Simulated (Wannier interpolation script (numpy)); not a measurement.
# The intrinsic spin Hall effect of HfBe₂

HfBe₂ in the hexagonal space group P6/mmm, a = 3.780 Å and c = 3.170 Å. Bands with spin–orbit coupling from PBE in the unnamed code were turned into Wannier functions on 4 × 4 × 4 k-points and interpolated to 76 × 76 × 76 for the sum, with Fermi occupations at 300 K. In σ^z_xy the upper letter is the direction of the spin, the lower ones those of current and field. The unit, (ħ/e) S/cm, gives half the numbers of ħ/2e. Here x lies along a and z along c.

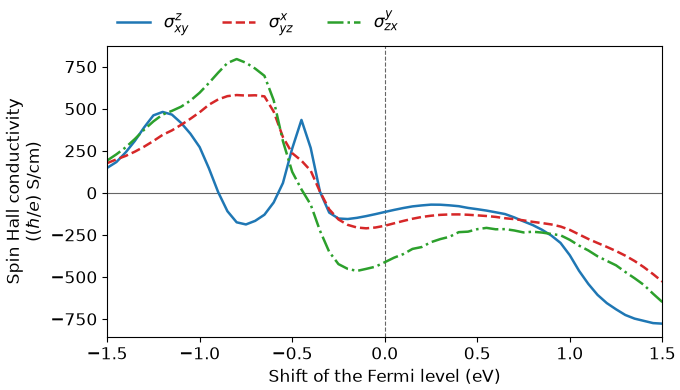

The component σ^z_xy of the neutral crystal, at zero shift, is −114 (ħ/e) S/cm. A shift by up to 0.1 eV either way takes it anywhere between −138 and −90 (ħ/e) S/cm. σ^z_xy changes sign at about −0.90, −0.60 and −0.35 eV. σ^z_xy lies farthest from zero at +1.50 eV, the edge of the range, with −778 (ħ/e) S/cm. Quantum ESPRESSO, with its own potentials, gives −133 (ħ/e) S/cm for the same cell (σ^z_xy), so the digits say more than the method can. Small kinks in the curve can come from the finite mesh. The other components shown are σ^x_yz = −196 and σ^y_zx = −413 (ħ/e) S/cm at the Fermi level, so the response depends on how spin and current lie to the crystal axes. The horizontal axis shifts the Fermi level through fixed bands, a rough stand-in for doping or alloying. Impurity scattering (skew scattering, side jump) isn't included. The run says nothing on whether this crystal structure is the stable one.

Unless a measurement is named, the values are calculated.

Run time: 56 s on 4 threads of Arm Neoverse V1, shared host (Wannier interpolation script, sums over meshes up to 76×76×76, PBE, spin-orbit, HfBe2, 3 atoms, k-mesh 4×4×4, cutoff 420 eV). The earlier runs whose files it reads are not counted.
